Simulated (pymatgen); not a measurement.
# Replacing In by Cr in In₂Si₂O₇: what the powder lines tell

In₂Si₂O₇ (space group Fd3̄m, No. 227), with a = 9.547 Å (computed by DFT). Kinematic patterns for X-rays of 0.3542 Å, with 5 %, 30 % and 50 % of the In atoms replaced at random by Cr. Each pattern is scaled to its strongest line.

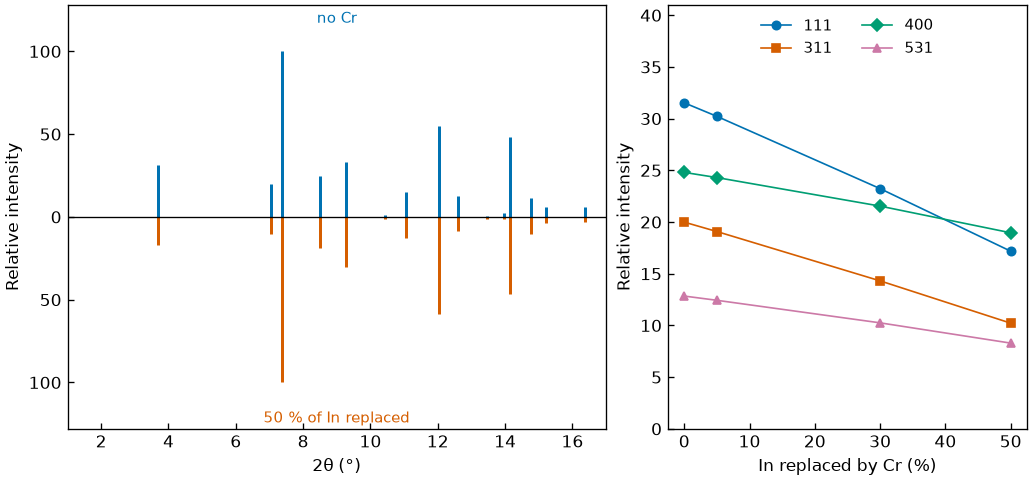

(111) at 3.68° changes most, from 32 % of the strongest line to 17 %. Cr has 24 electrons, In 49, so the site scatters X-rays less strongly, and lines in which it adds to or cancels the other atoms grow or fade. The cell was kept fixed, so the lines stay where they are; in a real solid solution the lattice constants would change too and shift them. The structure is taken as given: this run doesn't tell whether it is the form that the compound takes at room conditions.

Run times and hardware (pymatgen, X-ray powder pattern, In2Si2O7): 4 runs, 3.7 to 4.8 s each, on 1 thread of Intel Xeon Platinum 8375C at 2.90GHz (Ice Lake), shared host.
